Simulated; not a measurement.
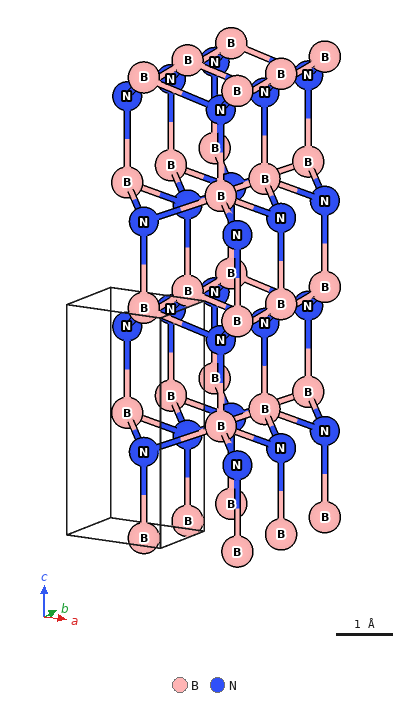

Fig. 1: The structure as given in the input (ball-and-stick view of the cell of the calculation, repeated 2 × 3 × 2, seen slightly off an axis).

Field-gradient calculation, with input and output: BN

BN (P6₃mc, 4 atoms in the cell), computed with DFT, PBE, plane waves, PAW, no spin polarisation.

## The program's output
```
Warning: crystal.symmetry: narrowed to the stabiliser of the k-point mesh — unitary ops 12 → 4; excluded 8 operations that carry a point of the 12×12×7 mesh (shift [0.5, 0.5, 0.5]) off the mesh (the run samples exactly the mesh kpoints.mp_grid names, as under crystal.symmetry.detect: false, and its converged state has the mesh's symmetry, not the crystal's; ε∞, the Born charges and the force constants of a linear response (`dielectric:` by the response, `phonons.method: dfpt`) are averaged over those of the crystal's operations that the state keeps within a tolerance, where `mesh_tensors`, `unaveraged_element` or `gamma_mean_max_change_ev_ang2` stands beside them; a row that `dielectric.field_direction` solves alone is averaged likewise, with nothing beside; a Γ-centred mesh of equal divisions is mapped onto itself by every operation and keeps the whole group, as does a half-shifted one under kpoints.further_shifts: images)
Engine: dft, x86_64-unknown-linux-gnu
Pseudopotentials: kind: paw
Pseudopotential: B, paw, valence charge 3, recommended cutoff 420 eV (normal), B.paw
Pseudopotential: N, paw, valence charge 5, recommended cutoff 420 eV (normal), N.paw
Functional definition: PBE
  parameter kappa = 0.804
  parameter beta = 0.06672455060314922
  exchange = pbe_x(kappa = kappa, mu = beta*pi^2/3)
  correlation = pbe_c(beta = beta)
Crystal: 4 atoms, lattice volume = 23.387 Å³
Basis set: ecut = 420 eV, 465 PW (Γ), exchange–correlation on 36×36×60 points (8 copies of the dense FFT grid, shifted against one another)
Bands: 12, of which v1, the nominal top of the filled ones, is band 8 counted from 1 (7 counted from 0)
Symmetry: 4 space group operations
k-points: 168 of 1008 (time reversal used)
Non-local potential: B, projectors of the file, l = 0: 2, l = 1: 2, l = 2: 1
Non-local potential: N, projectors of the file, l = 0: 2, l = 1: 2, l = 2: 1
PAW form: soft (Blöchl's): semilocal exchange-correlation on the pseudo side does not see the compensation charge
PAW one-centre angular grid: B, 110 points (default); XC on 64 Gauss nodes
PAW one-centre angular grid: N, 110 points (default); XC on 64 Gauss nodes
Initial density: superposition of atomic densities (neutral atoms: chi_scale 0, normalization atom), corrected by the library's trained network
Initial wavefunctions: pseudopotential atomic-orbital guess
Functional: x = pbe(κ = 0.804, μ = 0.2195149727645171), c = pbe(β = 0.06672455060314922)
SCF iter   1: F=—  HF=-1084.470573 eV  |F-HF|=—  |Δ(HF+E_count)|=         —  Δρ=2.99e-3  dr2=1.07e-3  ethr=1.77e-3  ⟨swp⟩=5.4  Hψ=10752  notcnv=0
preconditioner: auto → none  [insulator: Δε(μ)=5.482 eV  Ē_g=17.752 eV  σ=0.050 eV  W_gap=1.00  n_scr=2 (ndim 8)  ℏωp=30.7 eV  f_vac=0.000  D(μ)=0.00/eV (n_scr^D=0)  ε∞_Penn≈4.0]
SCF iter   2: F=—  HF=-1084.470743 eV  |F-HF|=—  |Δ(HF+E_count)|=   1.71e-4  Δρ=1.05e-3  dr2=1.26e-4  ethr=6.69e-6  ⟨swp⟩=2.4  Hψ=4581  notcnv=0
SCF iter   3: F=—  HF=-1084.470866 eV  |F-HF|=—  |Δ(HF+E_count)|=   1.23e-4  Δρ=5.14e-4  dr2=1.83e-5  ethr=7.85e-7  ⟨swp⟩=2.9  Hψ=3631  notcnv=0
SCF iter   4: F=—  HF=-1084.470921 eV  |F-HF|=—  |Δ(HF+E_count)|=   5.46e-5  Δρ=9.70e-5  dr2=7.12e-7  ethr=1.14e-7  ⟨swp⟩=2.3  Hψ=3265  notcnv=0
iter 5 did not close the SCF: its close was put off for the readings that it lacked (scf_convergence_deferred on its scf_iter line)
SCF iter   5: F=-1084.470923 eV  HF=-1084.470923 eV  |F-HF|=2.89e-8  |Δ(HF+E_count)|=   2.43e-6  Δρ=1.10e-5  dr2=8.96e-9  ethr=4.45e-9  ⟨swp⟩=2.0  Hψ=3337  notcnv=0
SCF iter   6: F=-1084.470923 eV  HF=-1084.470923 eV  |F-HF|=2.02e-10  |Δ(HF+E_count)|=   3.16e-8  Δρ=9.80e-7  dr2=9.05e-11  ethr=5.60e-11  ⟨swp⟩=4.9  Hψ=10635  notcnv=0
SCF 1 converged in 6 iterations: F = -1084.470923 eV  dr2 = 9.05e-11
  greatest PAW one-centre occupation: 0.789 electrons in one spin orbital (limit 2), on the N atom at site 3 (counted from 0), in its partial waves of l = 0
SCF converged after 6 iterations
Free energy (F): -1084.470923 eV
Harris-Foulkes:  -1084.470923 eV  (|F-HF|=2.02e-10)
Internal energy: -1084.470923 eV  (E = F + TS)
E sigma→0 (E₀):  -1084.470923 eV
Fermi energy:    14.170428 eV
--- Per-component energies (eV) ---
  E_band       = 54.701196
  E_kinetic    = 372.601739
  E_local      = -350.492109  (includes V_loc(G=0)·N_el)
  E_nonlocal   = 113.397610
  E_hartree    = 98.579576
  E_xc         = -187.253038
  E_vxc        = -232.935483  (∫ρ·V_xc dr)
  E_paw        = -413.030854  (= ΣΔE_a)
  E_vpaw       = -45.029940  (= ΣTr[D̂ρ^β])
  E_aug_tail   = 0.000204  (compensation charges beyond the density's cutoff)
  E_ewald      = -718.274053
  E_smearing   = -0.000000  (= −TS)
  E_closure    = -0.000000  (closes the sum)
  Σ components = -1084.470923   (vs F -1084.470923, Δ=0.00e0)
--- Forces (eV/Å), atoms counted from 1 ---
  atom   1  B     -0.00001891     0.00001092    -0.00003003
  atom   2  B      0.00001891    -0.00001092    -0.00003003
  atom   3  N     -0.00002354     0.00001359     0.00003111
  atom   4  N      0.00002354    -0.00001359     0.00003111
  max |Σ_I F_I| component: 2.16e-6 eV/Å
--- Stress (GPa, compression-positive) ---
        8.306930       0.002097       0.000000
        0.002097       8.309350       0.000000
        0.000000       0.000000       7.230872
  P = ⅓ Tr σ = 7.9491 GPa (79.491 kbar)
--- PAW observables at the nuclei: V_zz in 10²¹ V/m², potentials from the cell's mean, atoms counted from 1 ---
  atom   1  B  V_zz =    +0.078925   η = 0.0005   by run symmetry: allowed   C_q = +0.0775 MHz
            electrostatic potential = -327.879196 V   contact ρ = none
  atom   2  B  V_zz =    +0.078925   η = 0.0005   by run symmetry: allowed   C_q = +0.0775 MHz
            electrostatic potential = -327.879196 V   contact ρ = none
  atom   3  N  V_zz =    +0.487140   η = 0.0004   by run symmetry: allowed   C_q = +0.2408 MHz
            electrostatic potential = -518.092144 V   contact ρ = none
  atom   4  N  V_zz =    +0.487140   η = 0.0004   by run symmetry: allowed   C_q = +0.2408 MHz
            electrostatic potential = -518.092144 V   contact ρ = none
--- Band table (eV; the first three rows and the last of 168) ---
  k-point 0: bands = ["-8.8786", "-4.8592", "0.7678", "8.8723", "9.1541", "10.8822", "11.1096", "11.3395", "19.7862", "20.1715", "20.4629", "21.5509"]
  k-point 1: bands = ["-8.6340", "-5.6053", "1.9404", "9.0521", "9.3273", "9.7135", "10.8391", "11.0718", "20.0194", "20.4706", "20.9095", "21.5415"]
  k-point 2: bands = ["-8.1514", "-6.5649", "3.7269", "7.8611", "9.3933", "9.6699", "10.3769", "10.6271", "20.5641", "20.9770", "21.2270", "21.5551"]
  k-point 167: bands = ["-4.2411", "-4.2411", "1.5712", "1.5712", "7.7324", "7.7324", "7.8561", "7.8561", "18.1864", "18.1864", "21.6865", "21.6865"]
--- Löwdin populations: 4 sites ---
  site symbol       q [e]
     0      B      2.6831
     1      B      2.6831
     2      N      5.2878
     3      N      5.2878
  spilling = 0.003645 (of n_electrons = 16.000000)
```

## File rho_z.tsv
```
# z_ang	rho[e/angstrom^3]
# format = dft-planar-average/11
# lattice	2.536000000	0.000000000	0.000000000
# lattice	-1.268000000	2.196240424	0.000000000
# lattice	0.000000000	0.000000000	4.199000000
# sites	4
# site	5	1.268000000	0.732080141	0.001169119
# site	5	0.000000000	1.464160283	2.100669119
# site	7	1.268000000	0.732080141	1.573455881
# site	7	0.000000000	1.464160283	3.672955881
0.000000	7.337921e-1
0.139967	5.553274e-1
0.279933	4.329074e-1
0.419900	3.595135e-1
0.559867	3.244177e-1
0.699833	3.255852e-1
0.839800	3.692685e-1
0.979767	4.634119e-1
1.119733	6.128479e-1
1.259700	7.965647e-1
1.399667	9.700354e-1
1.539633	1.103455e0
1.679600	1.164111e0
1.819567	1.108566e0
1.959533	9.422957e-1
2.099500	7.337921e-1
2.239467	5.553274e-1
2.379433	4.329074e-1
2.519400	3.595135e-1
2.659367	3.244177e-1
2.799333	3.255852e-1
2.939300	3.692685e-1
3.079267	4.634119e-1
3.219233	6.128479e-1
3.359200	7.965647e-1
3.499167	9.700354e-1
3.639133	1.103455e0
3.779100	1.164111e0
3.919067	1.108566e0
4.059033	9.422957e-1
```

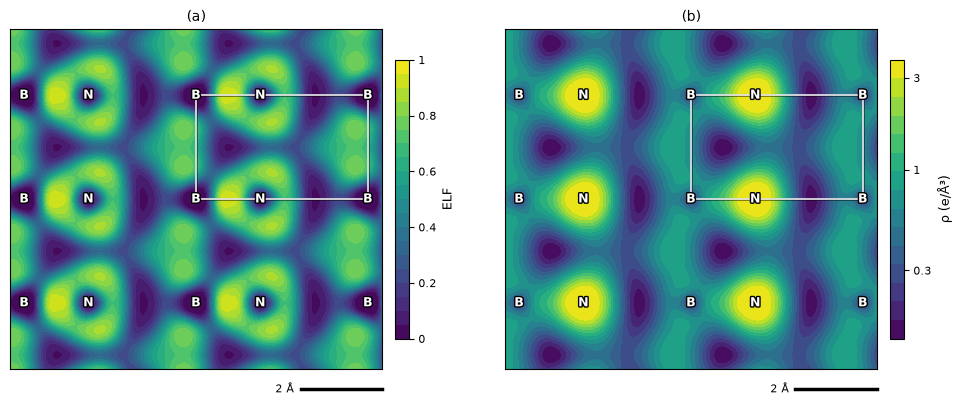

Fig. 2: (a) electron localisation function; (b) valence charge density (pseudo) on the (11̄0) plane of the conventional cell. The section cuts through B and N sites. Away from the nuclei the density in this plane falls to 0.13 e/Å³ at its lowest. The fields are those of the smooth PAW valence density.

This output came from the following input.

## Input file
```yaml
crystal:
  lattice:
    - [2.536, 0.0, 0.0]
    - [-1.268, 2.196240424, 0.0]
    - [0.0, 0.0, 4.199]
  atoms:
    - { symbol: B, position: [0.6666666667, 0.3333333333, 0.0002784279] }
    - { symbol: B, position: [0.3333333333, 0.6666666667, 0.5002784279] }
    - { symbol: "N", position: [0.6666666667, 0.3333333333, 0.3747215721] }
    - { symbol: "N", position: [0.3333333333, 0.6666666667, 0.8747215721] }
kpoints:
  mp_grid: { grid: [12, 12, 7], shift: [0.5, 0.5, 0.5] }
scf:
  occupations: { method: fermi_dirac, width: 0.05 }
hamiltonian:
  xc: pbe
  pseudopotentials: { kind: paw, frozen_core: stored }
output:
  forces: true
  stress: true
  populations: true
  efg: { quadrupole_moments_barn: { B: 0.04059, "N": 0.02044 } }
  write_density: true
  write_potential: true
  elf: true
  volumetric_format: npy
```

Run as:
```bash
dft run input.yaml --threads 1 --pin off --max-ram 3072MiB --backend cpu --events-out ev --progress --plain --runs-dir out
```

## Key numbers

| quantity | value |
| --- | --- |
| outcome | converged |
| space group (tolerance 0.01 Å) | P6₃mc (186) |
| electrons treated | 16 |
| free energy | −1084.4709 eV |
| Fermi energy | 14.170 eV |
| gap on the k-point mesh | 5.50 eV |
| pressure | 7.95 GPa |
| field gradient V_zz (10²¹ V/m²) | B 0.0789, B 0.0789, N 0.49, N 0.49 |
| largest force (length of the vector), held atoms and coordinates included | under 0.001 eV/Å |
| hardware | 1 thread of Intel Xeon @ 2.90GHz (Ice Lake), 64 GiB of memory available, shared host |
| wall time | 4.4 s |
| peak memory | 0.4 GiB |

## Remarks

Settings chosen away from the usual ones: kpoints.mp_grid.shift = [0.5, 0.5, 0.5], hamiltonian.xc = "pbe", scf.occupations.method = "fermi_dirac", scf.occupations.width = 0.05. Warnings of the run: the k-point mesh lowers the symmetry that the run can use. The cell is under a pressure of 7.9 GPa at this level, so it is not at its equilibrium volume.
